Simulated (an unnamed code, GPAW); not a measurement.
**Accuracy in the optics of Te2Rh (model structure)**

Settings are changed, step by step, from a base run on Te2Rh (model structure). The structure is a model built here, which may or may not match a known phase. The cell is first relaxed with the unnamed code.

Calculated with GPAW 26.7.0; DFT, RPBE, plane-wave PAW (GPAW data sets), scalar-relativistic, RPA, optical limit.

## Step 1: The starting structure

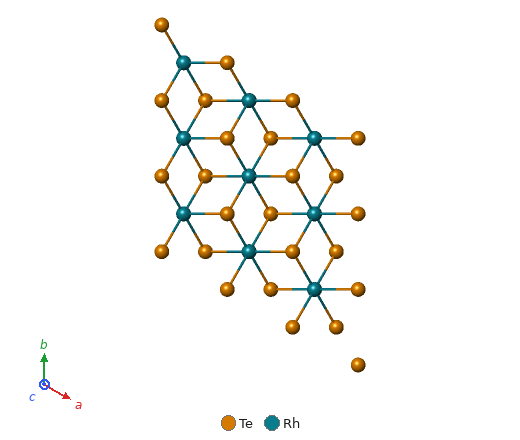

Start, viewed from above; tellurium orange, rhodium blue. 3×3×1 cells are drawn. Bonds to atoms that aren't drawn are left out. Some periodic images of atoms are drawn too.

The cell holds 3 atoms: 2 Te and 1 Rh. Cell: a = 3.892 Å, b = 3.892 Å, c = 29.288 Å, α = 90.0°, β = 90.0°, γ = 120.0°. All Co replaced by Rh in a single layer of CoTe2. Vacuum lies along c. The height across the vacuum is the one that the program set for its solve, not the one typed.

## Step 2: Relaxation

Spectra hang on bond lengths, so the cell is first brought to its minimum.

This step: DFT, RPBE, plane-wave PAW, default files, scalar-relativistic, relaxation (unnamed code).

input.yaml reads:

```yaml
crystal:
  lattice:
    - [3.8919536277, -2.9e-09, 0.0]
    - [-1.9459768114, 3.3705307134, 0.0]
    - [0.0, 0.0, 18.64931813]
  atoms:
    - { symbol: Te, position: [0.0, 0.0, 0.57357424] }
    - { symbol: Te, position: [0.6666666667, 0.3333333333, 0.42642576] }
    - { symbol: Rh, position: [0.3333333333, 0.6666666667, 0.5] }
  periodic: [true, true, false]
kpoints:
  mp_grid: { grid: [7, 7, 1] }
scf:
  occupations: { method: fermi_dirac, width: 0.05 }
hamiltonian:
  xc: rpbe
output:
  forces: true
  stress: true
  write_density: true
  write_potential: true
  elf: true
  volumetric_format: npy
relax:
  f_tol: 0.02
  max_steps: 50
  cell: {}
```

Run with:

```console
dft run input.yaml --threads 1 --pin off --max-ram 4096MiB --backend cpu --events-out ev --progress --plain --runs-dir out
```

Numbers of over 12 decimals in the logs are rounded to 6 here.

What it wrote:

```text
[...]
F+E_penalty+E_count = -20388.97240726 eV   max|allowed force component| = 1.913e-2 eV/Å   (the final SCF, on the basis selected at the relaxed cell)
  cell:  # Å, volume = 372.2038 Å³
    - [3.830690, -2.8194174181810603e-9, 0]
    - [-1.915345, 3.317475, 0]
    - [0, 0, 29.288438]
  atoms:
    - { symbol: Te, position: [2.424617538212773e-18, -2.4246175402733793e-18, 0.370248] }
    - { symbol: Te, position: [0.666667, 0.333333, 0.266499] }
    - { symbol: Rh, position: [0.333333, 0.666667, 0.318373] }
[key lines of the parts left out:]
SCF converged after 6 iterations
Free energy (F): -20388.972407 eV
Fermi energy:    -4.881789 eV
P = ½ c Tr σ = 0.0459 N/m
```

Run time: 42 s. Hardware: 1 thread of Arm Neoverse V2, shared host; peak memory 0.55 GiB.

With the open boundary the program solves in a cell lengthened to 29.3 Å along the normal; volumes below are of that cell.

Step by step:

```
step  energy less that of the first step (eV)  largest force component (eV/Å)  volume (Å³)
   1                                   0.0000                          0.6284       384.20
   2                                   0.0101                          0.6394       393.73
   3                                  -0.0596                          0.0040       389.13
   4                                  -0.0632                          0.0043       385.37
   5                                  -0.0466                          0.2492       357.81
   6                                  -0.0695                          0.0335       376.88
   7                                  -0.0701                          0.0192       372.20
  8*                                  -0.0694                          0.0191       372.20
```

Relaxation steps marked * repeat the geometry before them on a plane-wave basis chosen anew for their cell, so energy and pressure can jump there. Relaxation steps 2, 5 were tried and not accepted.

Forces are held to the 12 operations that the run works with; a distortion that breaks them can't arise in this run.

| cell as run | before | after | change |
| --- | --- | --- | --- |
| a (Å) | 3.892 | 3.831 | -1.6 % |
| b (Å) | 3.892 | 3.831 | -1.6 % |

The atoms that moved most (Å, along periodic axes as changes of fractional coordinates times the final cell, across vacuum about the mean position):

```
atom     dx     dy      dz  length
 Te1  0.000  0.000   0.147   0.147
 Te2  0.000  0.000  -0.147   0.147
```

The relaxed structure:

```cif
data_structure
_symmetry_space_group_name_H-M 'P 1'
_symmetry_Int_Tables_number 1
_cell_length_a 3.8307
_cell_length_b 3.8307
_cell_length_c 29.2884
_cell_angle_alpha 90.000
_cell_angle_beta 90.000
_cell_angle_gamma 120.000
_cell_volume 372.20
loop_
_atom_site_label
_atom_site_type_symbol
_atom_site_fract_x
_atom_site_fract_y
_atom_site_fract_z
_atom_site_occupancy
Te1 Te 0.00000 0.00000 0.37025 1
Te2 Te 0.66667 0.33333 0.26650 1
Rh3 Rh 0.33333 0.66667 0.31837 1
```

The relaxation ends with a largest force component of 0.019 eV/Å.

## Step 3: Ground state

The self-consistent density comes first; it also tells whether there is a gap, which decides the occupations and the need for a Drude term.

This step: DFT, RPBE, plane-wave PAW (GPAW data sets), scalar-relativistic, ground state (GPAW 26.7.0).

The cell differs from the one that the last finished run ended in (c 29.288 → 18.649 Å).

gs.py reads:

```python
from ase import Atoms
from ase.dft.bandgap import bandgap
from gpaw import GPAW, PW, FermiDirac

atoms = Atoms(['Te', 'Te', 'Rh'],
              cell=[[3.830689755885, -0.000000002814, 0.000000000000],
                    [-1.915344875505, 3.317474644020, 0.000000000000],
                    [0.000000000000, 0.000000000000, 18.649318130000]],
              scaled_positions=[[0.000000000000, 1.000000000000, 0.581468262100],
                                [0.666666666667, 0.333333333333, 0.418531737900],
                                [0.333333333333, 0.666666666667, 0.500000000000]],
              pbc=[True, True, False])
atoms.calc = GPAW(mode=PW(500), xc='RPBE', kpts={'size': (7, 7, 1), 'gamma': True},
                  occupations=FermiDirac(0.05), maxiter=150, txt='gs.txt')
print('energy (eV)', atoms.get_potential_energy())
print('Fermi level (eV)', atoms.calc.get_fermi_level())
print('valence electrons', atoms.calc.get_number_of_electrons())
print('gap (eV)', bandgap(atoms.calc, output=None)[0])
print('direct gap (eV)', bandgap(atoms.calc, direct=True, output=None)[0])
atoms.calc.write('gs.gpw')
```

Run with:

```console
OMP_NUM_THREADS=1 python gs.py
```

What it wrote:

```text
__  _  _
 | _ |_)|_||  |
 |__||  | ||/\| - 26.7.0

Versions:
  Python: 3.12.14
  ASE:    3.29.0
  Numpy:  2.5.5
  Scipy:  1.18.1
  Libxc:  7.0.0

Input parameters:
  mode=PW(ecut=500.0),
  kpts=MonkhorstPack(size=(7, 7, 1), gamma=True),
  maxiter=150,
  occupations=Occupations(name='fermi-dirac', width=0.05, fixmagmom=False),
  xc=XC(name='RPBE')

Diagonalizing LCAO Hamiltonian
Converting LCAO to pw mode

         Te

[...]
|          0 |       -47.028 |     2.000 |
|        ... |               |           |
|          4 |       -11.956 |     2.000 |
|          5 |        -5.516 |     2.000 |
[...]
|         18 |         4.295 |     0.000 |
|         19 |         4.376 |     0.000 |

No gap
No difference between direct/indirect transitions
vacuum-level: 3.873  # V

--- standard output ---
energy (eV) -13.347604
Fermi level (eV) -1.026498
valence electrons 27.0
gap (eV) 0.0
direct gap (eV) 0.0
[key lines of the parts left out:]
Converged in 14 steps
Free energy:     -13.354743
dipole moment: (-7.030654, -14.760221, -0.000523)  # |e|*Ang
```

Read-outs, printed or worked out from the files:

| Quantity | Value |
| --- | --- |
| energy | -13.35 eV |
| Fermi energy | -1.026 eV |
| electrons | 27 |

There are states at the Fermi level within the smearing, so the occupations stay smeared and the carriers get a Drude term.

## Step 4: Bands for the response

At the fixed density, many empty bands are solved on the mesh of the response, since the spectrum sums over them.

This step: DFT, RPBE, plane-wave PAW (GPAW data sets), scalar-relativistic, bands at fixed density (GPAW 26.7.0).

nscf.py reads:

```python
from ase.dft.bandgap import bandgap
from gpaw import GPAW, FermiDirac

calc = GPAW('gs.gpw').fixed_density(kpts={'size': (23, 23, 1), 'gamma': True}, nbands=59, convergence={'bands': 53},
                                    occupations=FermiDirac(0.05), txt='nscf.txt')
print('gap (eV)', bandgap(calc, output=None)[0])
print('direct gap (eV)', bandgap(calc, direct=True, output=None)[0])
print('top band over the Fermi level (eV)', min(calc.get_eigenvalues(kpt=k)[52] for k in range(len(calc.get_ibz_k_points()))) - calc.get_fermi_level())
calc.write('full.gpw', mode='all')
```

Run with:

```console
OMP_NUM_THREADS=1 python nscf.py
```

What it wrote:

```text
Diagonalizing LCAO Hamiltonian
Converting LCAO to pw mode
convergence criteria:
- Maximum integral of absolute [eigenst]ate change: 4e-08 eV^2 / valence electron
maximum number of iterations: 150

SCF iterations
|iter     |      energy | eigst |  dens |
|iter:   1||             | +3.58 |       |
|iter:   2||             | +2.13 |       |
|iter:   3||             | +1.19 |       |
[...]
|iter:  13||             | -6.52 |       |
|iter:  14||             | -7.03 |       |
|iter:  15||             | -7.41c|       |
SCF steps: 15
  __  _  _
 | _ |_)|_||  |
 |__||  | ||/\| - 26.7.0

Versions:
  Python: 3.12.14
  ASE:    3.29.0
  Numpy:  2.5.5
  Scipy:  1.18.1
  Libxc:  7.0.0

Input parameters:
  mode=PW(ecut=500.0),
  convergence={'bands': 53},
  gpts=array([20, 20, 98]),
  kpts=MonkhorstPack(size=(23, 23, 1), gamma=True),
  maxiter=150,
  nbands=59,
  occupations=Occupations(name='fermi-dirac', width=0.05, fixmagmom=False),
  parallel={},
  xc=XC(name='RPBE')

--- standard output ---
gap (eV) 0.0
direct gap (eV) 0.0
top band over the Fermi level (eV) 17.618423
```

## Step 5: Dielectric function, RPA

Local fields let the induced charge screen the field inside the cell, which as a rule lowers ε, most along directions where the density is uneven.

This step: DFT, RPBE, plane-wave PAW (GPAW data sets), scalar-relativistic, RPA, optical limit (GPAW 26.7.0).

df.py reads:

```python
from gpaw.response.df import DielectricFunction

df = DielectricFunction('full.gpw', frequencies={'type': 'nonlinear', 'domega0': 0.03, 'omega2': 8},
                        ecut=80,
                        eta=0.1,
                        nbands=53,
                        truncation='2D',
                        rate=0.03,
                        txt='df.txt')
for direction in ['x', 'z']:
    df.get_polarizability(xc='RPA', direction=direction, filename=f'df_{direction}.csv')
```

Run with:

```console
OMP_NUM_THREADS=1 python df.py
```

What it wrote:

```text
Using integrator: PointIntegrator
NonLinearFrequencyDescriptor(from 0.000 to 65.973 eV, 499 points)
Nonperiodic BCs:  [False False  True]
Using integrator: PointIntegrator
NonLinearFrequencyDescriptor(from 0.000 to 65.973 eV, 499 points)
Nonperiodic BCs:  [False False  True]
Using integrator: PointIntegrator

Calculating chi0 body with:
    Ground state adapter containing:
    Number of spins: 1
    Number of kpoints: 529
    Number of irreducible kpoints: 56
    Number of completely occupied states: 11
    Number of partially occupied states: 14

[...]
Integral kind: spectral function wings

Calculating drude chi0 with:
    Number of frequency points:499
    Plasma frequency decay rate: 0.03 eV

    Ground state adapter containing:
    Number of spins: 1
    Number of kpoints: 529
    Number of irreducible kpoints: 56
    Number of completely occupied states: 11
    Number of partially occupied states: 14

Symmetries of q_c:
    Direct symmetries (Uq -> q): 6
    Indirect symmetries (TUq -> q): 6
In total 12 allowed symmetries.

56 groups of equivalent kpoints. 89.413988657845% reduction.

Integral kind: intraband
Plasma frequency:
[[1.89-0.j 0.  +0.j 0.  -0.j]
 [0.  +0.j 1.89-0.j 0.  +0.j]
 [0.  -0.j 0.  +0.j 0.08-0.j]]
```

This step gave:

| Property | Result |
| --- | --- |
| strongest absorbance peak | 1.874 eV |
| peak absorbance | 14.37 % |

The absorbance of the free sheet, E ∥ x has structure finer than the step of the table below, so its rows give means over 1 eV, whole bins alone (the curve runs from 0.305 to 17.6 eV). Peaks (eV: height): 0.4: 5.16, 1.9: 14.4, 2.5: 12.2, 4.0: 9.16, 5.4: 11.3, 6.2: 10.5, 9.2: 9.67.

The absorbance of the free sheet, E ∥ x by photon energy; means over each step:

| photon energy (eV) | absorbance of the free sheet, E ∥ x (%) |
| --- | --- |
| 1 | 3.93 |
| 2 | 11.4 |
| 3 | 10.3 |
| 4 | 7.31 |
| 5 | 7.54 |
| 6 | 9.71 |
| 7 | 6.09 |
| 8 | 7.14 |
| 9 | 8.41 |
| 10 | 8.62 |
| 11 | 7.45 |
| 12 | 5.84 |
| 13 | 5.10 |
| 14 | 5.80 |
| 15 | 5.00 |
| 16 | 3.97 |
| 17 | 3.26 |

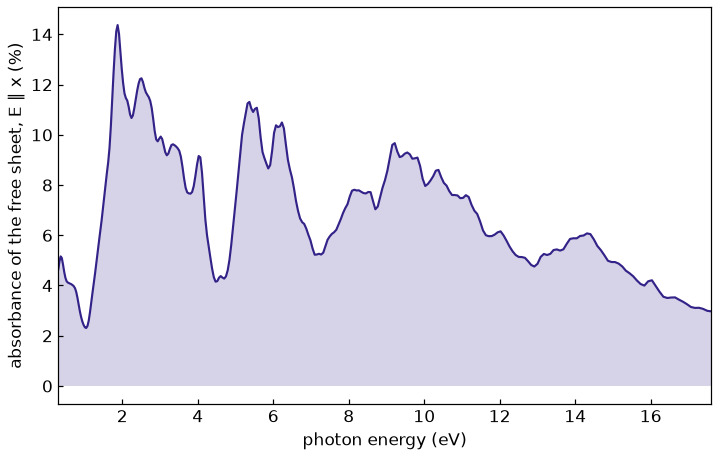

Absorbance of the free sheet, E ∥ x against photon energy.

## Step 6: Fewer bands

Transitions reach only as high as the empty bands summed, and the bands left out also lower the static response.

Edit df.py of step 5 so:

```diff
@@ -5,3 +5,3 @@
                         eta=0.1,
-                        nbands=53,
+                        nbands=27,
                         truncation='2D',
@@ -9,3 +9,3 @@
                         txt='df.txt')
-for direction in ['x', 'z']:
+for direction in ['x']:
     df.get_polarizability(xc='RPA', direction=direction, filename=f'df_{direction}.csv')
```

Run with:

```console
OMP_NUM_THREADS=1 python df.py
```

What it wrote:

```text
Using integrator: PointIntegrator
NonLinearFrequencyDescriptor(from 0.000 to 56.600 eV, 481 points)
Nonperiodic BCs:  [False False  True]
Using integrator: PointIntegrator
NonLinearFrequencyDescriptor(from 0.000 to 56.600 eV, 481 points)
Nonperiodic BCs:  [False False  True]
Using integrator: PointIntegrator

Calculating chi0 body with:
    Ground state adapter containing:
    Number of spins: 1
    Number of kpoints: 529
    Number of irreducible kpoints: 56
    Number of completely occupied states: 11
    Number of partially occupied states: 14

[...]
Integral kind: spectral function wings

Calculating drude chi0 with:
    Number of frequency points:481
    Plasma frequency decay rate: 0.03 eV

    Ground state adapter containing:
    Number of spins: 1
    Number of kpoints: 529
    Number of irreducible kpoints: 56
    Number of completely occupied states: 11
    Number of partially occupied states: 14

Symmetries of q_c:
    Direct symmetries (Uq -> q): 6
    Indirect symmetries (TUq -> q): 6
In total 12 allowed symmetries.

56 groups of equivalent kpoints. 89.413988657845% reduction.

Integral kind: intraband
Plasma frequency:
[[1.89-0.j 0.  +0.j 0.  -0.j]
 [0.  +0.j 1.89-0.j 0.  +0.j]
 [0.  -0.j 0.  +0.j 0.08-0.j]]
```

Read-outs, printed or worked out from the files:

- strongest absorbance peak: 1.876 eV
- peak absorbance: 14.27 %

The runs together. Absorbance of the free sheet against photon energy; read off at these points:

```
photon energy (eV)  base run (%)  fewer bands (%)
               1.0          2.36             2.35
               1.9          14.1             14.1
               2.0          12.4             12.4
               2.5          12.2             12.2
               3.0          9.89             9.88
               4.0          8.97             9.07
               5.0          7.31             7.32
               5.4          11.1             11.2
               6.0          9.79                -
               6.2          10.4                -
               7.0          5.71                -
               8.0          7.41                -
               9.0          8.44                -
               9.2          9.65                -
              10.0          8.07                -
              11.0          7.48                -
              12.0          6.15                -
              13.0          4.86                -
              14.0          5.88                -
              15.0          4.93                -
              16.0          4.20                -
              17.0          3.21                -
```

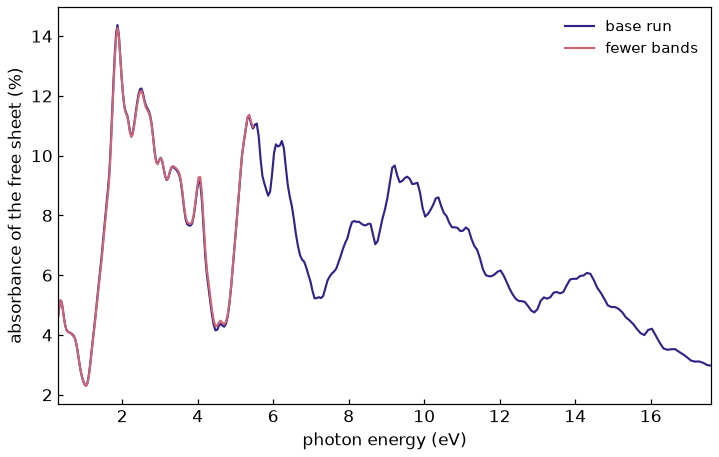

Absorbance of the free sheet against photon energy.

The strongest peak hardly moves (1.874 to 1.876 eV).

## Step 7: One more variant

In this try the input is made faulty on purpose, to show what that does.

df.py reads:

```python
from gpaw.response.df import DielectricFunction

df = DielectricFunction('full.gpw', frequencies={'type': 'nonlinear', 'domega0': 0.03, 'omega2': 8},
                        ecut=80,
                        eta=0.1,
                        nbands=53,
                        rate=0.03,
                        txt='df.txt')
for direction in ['z']:
    df.get_dielectric_function(xc='RPA', direction=direction, filename=f'df_{direction}.csv')
```

Run with:

```console
OMP_NUM_THREADS=1 python df.py
```

What it wrote:

```text
Using integrator: PointIntegrator
NonLinearFrequencyDescriptor(from 0.000 to 65.973 eV, 499 points)
Nonperiodic BCs:  [False False  True]
Using integrator: PointIntegrator
NonLinearFrequencyDescriptor(from 0.000 to 65.973 eV, 499 points)
Nonperiodic BCs:  [False False  True]
Using integrator: PointIntegrator

Calculating chi0 body with:
    Ground state adapter containing:
    Number of spins: 1
    Number of kpoints: 529
    Number of irreducible kpoints: 56
    Number of completely occupied states: 11
    Number of partially occupied states: 14

    Linear response parametrization:
    q_c: [0.0, 0.0, 0.0]
    Number of frequency points: 499
    Planewave cutoff: 80.0
    Number of bands: 53
    Number of planewaves: 381
    Broadening (eta): 0.1

Integrating chi0 body.

Symmetries of q_c:
    Direct symmetries (Uq -> q): 6
    Indirect symmetries (TUq -> q): 6
In total 12 allowed symmetries.

56 groups of equivalent kpoints. 89.413988657845% reduction.

Integral kind: spectral function

Calculating chi0 optical extensions with:
    Ground state adapter containing:
    Number of spins: 1
    Number of kpoints: 529
    Number of irreducible kpoints: 56
    Number of completely occupied states: 11
    Number of partially occupied states: 14

    Linear response parametrization:
    Number of frequency points: 499
    Planewave cutoff: 80.0
    Number of bands: 53
    Number of planewaves: 381
    Broadening (eta): 0.1
Integrating chi0 head and wings.

Symmetries of q_c:
    Direct symmetries (Uq -> q): 6
    Indirect symmetries (TUq -> q): 6
In total 12 allowed symmetries.

56 groups of equivalent kpoints. 89.413988657845% reduction.

Integral kind: spectral function wings

Calculating drude chi0 with:
    Number of frequency points:499
    Plasma frequency decay rate: 0.03 eV

    Ground state adapter containing:
    Number of spins: 1
    Number of kpoints: 529
    Number of irreducible kpoints: 56
    Number of completely occupied states: 11
    Number of partially occupied states: 14

Symmetries of q_c:
    Direct symmetries (Uq -> q): 6
    Indirect symmetries (TUq -> q): 6
In total 12 allowed symmetries.

56 groups of equivalent kpoints. 89.413988657845% reduction.

Integral kind: intraband
Plasma frequency:
[[1.89-0.j 0.  +0.j 0.  -0.j]
 [0.  +0.j 1.89-0.j 0.  +0.j]
 [0.  -0.j 0.  +0.j 0.08-0.j]]
```

The run finished. A setting was moved off its sound value on purpose, so it serves as a test and not as the result.

The fault put into the input: no Coulomb truncation for a sheet.

The cure is to go back to the base run's input.

[end of part 1 of 2]

[Machine, clock and banner lines and Python warnings are left out of the logs.]

[Logs are printed without paths, hosts, clocks, repeated set-up lines and the standing remarks that a program may print on its own settings, such as how far it seeks lower states.]

[Hosts, paths, dates, database ids (printed as entryN), source tags and the programs' standing remarks are cut or masked in the printed files.]
